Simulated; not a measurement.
# BeSiH (quartet): one geometry, many settings at angle Be2–Si1–H3 = 180.0°

Aim: run BeSiH (quartet) at one geometry under a spread of methods and options, and see what each costs and gives.

The runs use an electronic-structure code, Gaussian basis; the settings change from run to run.

11 further runs of the same task are left out: 8 that didn't finish, 3 set aside as unsound or not needed. Runs told in other sessions of the task aren't counted.

### 1 The geometry

The geometry derives from a PBE0/def2-TZVP stationary point (not a proven minimum). One angle is set to the value named; bond lengths are kept.

3 atoms, charge 0, spin multiplicity 4.

Atoms are counted from 1 here; the program's logs count them from 0.

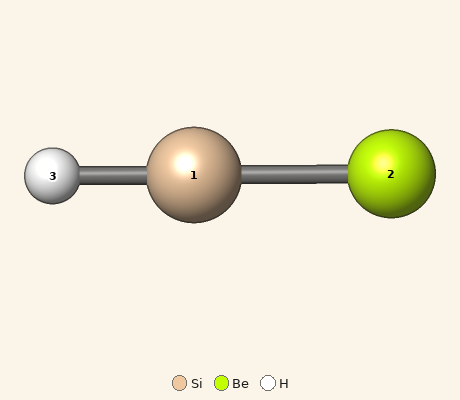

The structure; silicon light orange, beryllium green, hydrogen white; atoms are numbered from 1 in the order of the file.

### 2 CCSD(T) on UHF/6-31G

File in.yaml:

```yaml
crystal:
  periodic: [false, false, false]
  atoms:
    - {symbol: Si, position_ang: [0.000000, 0.000000, 0.196700]}
    - {symbol: Be, position_ang: [0.000000, 0.000000, -1.882500]}
    - {symbol: H, position_ang: [0.000000, 0.000000, 1.685800]}
basis:
  gaussian: {orbitals: 6-31G, fitting: {mean_field: def2-universal-jkfit}, point_charges: [{charge: -0.50, position_ang: [3.196, -0.386, 0.302]}]}
magnetization: {spin_polarized: true, initial_magnetization: 3}
correlation: {method: ccsd_t, electrons: all, diis_vectors: 2}
accuracy: high
output: {forces: true}
```

Started as:

```sh
$ dft run in.yaml --threads 1 --pin off --events-out ev --progress --plain --max-ram 2393MiB
```

Standard output, shortened:

```text
Functional definition: HF
  name "HF"
  cite "Fock, Z. Phys. 61, 126 (1930) doi:10.1007/BF01340294"
  parent pbe
[...]
197 factors; integrals over basis functions are off by at most 7.6e-2 eV
[...]
mean field -8272.42540798 eV, -304.0060264920 hartree, gradient 8.5e-8 eV, S^2 3.775470; 1 other end points of the search recorded, 0 dependent functions left out
determinant -8272.42540798 eV, -304.0060264920 hartree, with singles and doubles -8274.19143799 eV, -304.0709268976 hartree
determinant -8269.15332765 eV, -303.8857797577 hartree, with singles and doubles -8270.68977489 eV, -303.9422431522 hartree
reference -8272.42540798 eV, -304.0060264920 hartree; 11, 8 occupied and 13, 16 virtual orbitals, 197 factors
second order -1.24718310 eV of doubles, -0.00000000 eV of singles
cycle   1  -1.76575998 eV  change    2.7e-4 eV  update   6.4e-4
[...]
cycle  24  -1.76575934 eV  change  -8.4e-10 eV  update  8.2e-10
perturbative correction -0.04654289 eV, -0.0017104198 hartree
[...]
Total energy: -8274.23771022 eV, -304.0726273707 hartree
Atom 0 at     0.000000     0.000000     0.196700 Å, force    -0.025113     0.003033    -0.224795 eV/Å
Atom 1 at     0.000000     0.000000    -1.882500 Å, force     0.039100    -0.004722    -0.296578 eV/Å
Atom 2 at     0.000000     0.000000     1.685800 Å, force     0.080990    -0.009782     0.512204 eV/Å
Dipole moment:     0.178114    -0.021512     0.212861 e Å
```

It took 1.6 s on 1 thread of Arm Neoverse V2, shared host.

From the report: ⟨S²⟩ of the determinant 3.775 (pure quartet: 3.75); correlation -1.8123 eV; T1 0.016; largest double amplitude 0.06.

### 3 NEVPT2(5,8)/6-31G

File in.yaml:

```yaml
crystal:
  periodic: [false, false, false]
  atoms:
    - {symbol: Si, position_ang: [0.000000, 0.000000, 0.196700]}
    - {symbol: Be, position_ang: [0.000000, 0.000000, -1.882500]}
    - {symbol: H, position_ang: [0.000000, 0.000000, 1.685800]}
basis:
  gaussian: {orbitals: 6-31G}
magnetization: {spin_polarized: false, initial_magnetization: 3}
correlation: {method: sc_nevpt2, electrons: valence, active_space: {window: {electrons: 5, orbitals: 8}, states: [{multiplicity: 4, weights: [0.5, 0.5, 0.5, 0.5]}]}}
```

Launched as before.

Standard output, shortened:

```text
Functional definition: HF
  name "HF"
  cite "Fock, Z. Phys. 61, 126 (1930) doi:10.1007/BF01340294"
  parent pbe
[...]
491 factors; integrals over basis functions are off by at most 1.1e-7 eV
[...]
mean field -8272.22855307 eV, -303.9987922074 hartree, gradient 1.3e-6 eV, S^2 3.750000; 0 other end points of the search recorded, 0 dependent functions left out
reference -8272.22855307 eV, -303.9987922074 hartree; 11, 8 occupied and 13, 16 virtual orbitals, 491 factors
state -8272.95554757 eV, -304.0255087625 hartree
state -8269.48109275 eV, -303.8978249031 hartree
state -8269.48109275 eV, -303.8978249031 hartree
state -8269.03417873 eV, -303.8814011157 hartree
state -8272.95554757 eV, -304.0255087625 hartree; corrected -8273.74529940 eV, -304.0545316069 hartree
state -8269.48109275 eV, -303.8978249031 hartree; corrected -8270.30525079 eV, -303.9281121521 hartree
state -8269.48109275 eV, -303.8978249031 hartree; corrected -8270.30525079 eV, -303.9281121521 hartree
state -8269.03417873 eV, -303.8814011157 hartree; corrected -8269.81361356 eV, -303.9100448174 hartree
Total energy: -8271.04235363 eV, -303.9552001821 hartree
```

It took 1.4 s on 1 thread of Arm Neoverse V2, shared host.

From the report: 160 determinants; active occupations (of the averaged states) 1.89, 0.89, 0.89, 0.56, 0.36, 0.36, 0.02, 0.01.

### 4 CCSD/6-31G*

File in.yaml:

```yaml
crystal:
  periodic: [false, false, false]
  atoms:
    - {symbol: Si, position_ang: [0.000000, 0.000000, 0.196700]}
    - {symbol: Be, position_ang: [0.000000, 0.000000, -1.882500]}
    - {symbol: H, position_ang: [0.000000, 0.000000, 1.685800]}
basis:
  gaussian: {orbitals: "6-31G*"}
magnetization: {spin_polarized: false, initial_magnetization: 3}
hamiltonian: {xc: {name: r2SCAN}, pseudopotentials: {relativity: scalar}}
correlation: {method: ccsd, electrons: outside_noble_gas}
scf: {lower_state_search: off}
```

Launched as before.

Standard output, shortened:

```text
Functional definition: r2SCAN
  name "r2SCAN"
  cite "Furness, Kaplan, Ning, Perdew & Sun, J. Phys. Chem. Lett. 11, 8208 (2020) doi:10.1021/acs.jpclett.0c02405"
  cite "Furness, Kaplan, Ning, Perdew & Sun, J. Phys. Chem. Lett. 11, 9248 (2020) doi:10.1021/acs.jpclett.0c03077"
  parent r2scan
[...]
338 factors; integrals over basis functions are off by at most 7.6e-4 eV
[...]
mean field -8304.34933868 eV, -305.1792093065 hartree, gradient 3.4e-7 eV, S^2 3.750000; 0 other end points of the search recorded, 0 dependent functions left out
6 core orbitals not correlated: weight in the atoms' cores, before any rotation towards them, 1.000 or more for the frozen orbitals, at most 0.000 for the correlated occupied ones
reference -8287.28827798 eV, -304.5522268899 hartree; 5, 2 occupied and 25, 28 virtual orbitals, 338 factors
second order -2.24422335 eV of doubles, -0.19249586 eV of singles
cycle   1  -2.80025004 eV  change   -3.6e-1 eV  update   5.6e-2
[...]
cycle  11  -2.95993297 eV  change    4.0e-7 eV  update   5.2e-6
Total energy: -8290.24821095 eV, -304.6610024203 hartree
Relativity: scalar
Checks for a lower state left out: stability, starts, cluster_reference, orbital_swaps, neighbouring_geometries, increment
```

It took 1.3 s on 1 thread of Arm Neoverse V2, shared host.

From the report: correlation -2.9599 eV; T1 0.030; largest double amplitude 0.06. The orbitals are Kohn-Sham ones, so correlation energy and T1 don't compare with those on Hartree-Fock orbitals.

### 5 CCSDT(Q) on ROHF/6-31G

File in.yaml:

```yaml
crystal:
  periodic: [false, false, false]
  atoms:
    - {symbol: Si, position_ang: [0.000000, 0.000000, 0.196700]}
    - {symbol: Be, position_ang: [0.000000, 0.000000, -1.882500]}
    - {symbol: H, position_ang: [0.000000, 0.000000, 1.685800]}
basis:
  gaussian: {orbitals: 6-31G, point_charges: [{charge: 0.50, position_ang: [2.920, -0.650, -0.480]}]}
magnetization: {spin_polarized: false, initial_magnetization: 3}
correlation: {method: ccsdt_q, electrons: all}
```

Launched as before.

Standard output, shortened:

```text
Functional definition: HF
  name "HF"
  cite "Fock, Z. Phys. 61, 126 (1930) doi:10.1007/BF01340294"
  parent pbe
[...]
491 factors; integrals over basis functions are off by at most 1.1e-7 eV
[...]
mean field -8272.32049346 eV, -304.0021709544 hartree, gradient 2.4e-6 eV, S^2 3.750000; 1 other end points of the search recorded, 0 dependent functions left out
determinant -8272.32049346 eV, -304.0021709544 hartree, with singles and doubles -8274.19576757 eV, -304.0710860070 hartree
determinant -8268.98396403 eV, -303.8795557593 hartree, with singles and doubles -8270.98282075 eV, -303.9530123889 hartree
reference -8272.32049346 eV, -304.0021709544 hartree; 11, 8 occupied and 13, 16 virtual orbitals, 491 factors
second order -1.27898750 eV of doubles, -0.06708827 eV of singles
cycle   1  -1.66393645 eV  change   -3.2e-1 eV  update   6.6e-2
[...]
cycle  14  -1.93971129 eV  change   -8.6e-8 eV  update   1.4e-6
perturbative correction -0.00065336 eV, -0.0000240107 hartree
Total energy: -8274.26085811 eV, -304.0734780402 hartree
```

Wall time 11 s (1 thread of Arm Neoverse V2, shared host); peak memory 0.29 GiB.

From the report: correlation -1.9404 eV; T1 0.018; largest double amplitude 0.06.

### 6 CCSDT(Q)/cc-pVDZ

File in.yaml:

```yaml
crystal:
  periodic: [false, false, false]
  atoms:
    - {symbol: Si, position_ang: [0.000000, 0.000000, 0.196700]}
    - {symbol: Be, position_ang: [0.000000, 0.000000, -1.882500]}
    - {symbol: H, position_ang: [0.000000, 0.000000, 1.685800]}
basis:
  gaussian: {orbitals: cc-pVDZ}
magnetization: {spin_polarized: false, initial_magnetization: 3}
hamiltonian: {xc: {name: r2SCAN}}
correlation: {method: ccsdt_q, electrons: outside_noble_gas, diis_vectors: 12}
accuracy: high
scf: {lower_state_search: off}
output: {forces: true}
```

Launched as before.

Standard output, shortened:

```text
Functional definition: r2SCAN
  name "r2SCAN"
  cite "Furness, Kaplan, Ning, Perdew & Sun, J. Phys. Chem. Lett. 11, 8208 (2020) doi:10.1021/acs.jpclett.0c02405"
  cite "Furness, Kaplan, Ning, Perdew & Sun, J. Phys. Chem. Lett. 11, 9248 (2020) doi:10.1021/acs.jpclett.0c03077"
  parent r2scan
[...]
719 factors; integrals over basis functions are off by at most 3.1e-9 eV
[...]
mean field -8290.00135092 eV, -304.6519304816 hartree, gradient 8.9e-8 eV, S^2 3.750000; 0 other end points of the search recorded, 0 dependent functions left out
6 core orbitals not correlated: weight in the atoms' cores, before any rotation towards them, 1.000 or more for the frozen orbitals, at most 0.000 for the correlated occupied ones
reference -8272.98929986 eV, -304.0267491364 hartree; 5, 2 occupied and 26, 29 virtual orbitals, 719 factors
second order -2.59097939 eV of doubles, -0.19131510 eV of singles
cycle   1  -3.19623397 eV  change   -4.1e-1 eV  update   6.4e-2
[...]
cycle  25  -3.49715016 eV  change  -5.5e-11 eV  update  8.0e-10
perturbative correction -0.00642516 eV, -0.0002361201 hartree
[...]
Total energy: -8276.49287518 eV, -304.1555031546 hartree
Atom 0 at     0.000000     0.000000     0.196700 Å, force     0.000000    -0.000000     0.057676 eV/Å
Atom 1 at     0.000000     0.000000    -1.882500 Å, force    -0.000000    -0.000000    -0.244863 eV/Å
Atom 2 at     0.000000     0.000000     1.685800 Å, force    -0.000000     0.000000     0.187187 eV/Å
Dipole moment:    -0.000000     0.000000     0.143942 e Å
Checks for a lower state left out: starts, cluster_reference, orbital_swaps, neighbouring_geometries, increment
```

It took 47 s on 1 thread of Arm Neoverse V2, shared host; peak memory 0.68 GiB.

From the report: correlation -3.5036 eV; T1 0.026; largest double amplitude 0.06. The orbitals are Kohn-Sham ones, so correlation energy and T1 don't compare with those on Hartree-Fock orbitals.

### 7 The runs in one table

```csv
level,correlated,functions,energy (eV),time
CCSD(T) on UHF/6-31G (beside a point charge),all,24,-8274.2377,1.6 s
"NEVPT2(5,8)/6-31G (mean of several states)",valence,24,-8271.0424,1.4 s
"CCSD/6-31G* (on r2SCAN orbitals, relativity set)",outside noble gas,36,-8290.2482,1.3 s
CCSDT(Q) on ROHF/6-31G (beside a point charge),all,24,-8274.2609,11 s
CCSDT(Q)/cc-pVDZ (on r2SCAN orbitals),outside noble gas,37,-8276.4929,47 s
```

### 8 Outcome

| quantity | value |
| --- | --- |
| runs | 5 |
| quickest | CCSD/6-31G* (on r2SCAN orbitals, relativity set), 1.3 s |
| slowest | CCSDT(Q)/cc-pVDZ (on r2SCAN orbitals), 47 s |

What this shows: Total energies in different bases, with other cores or another treatment of relativity can't be set against each other. CCSDT(Q)/cc-pVDZ (on r2SCAN orbitals) took 37 times as long as CCSD/6-31G* (on r2SCAN orbitals, relativity set); the jobs differ in more than the method.
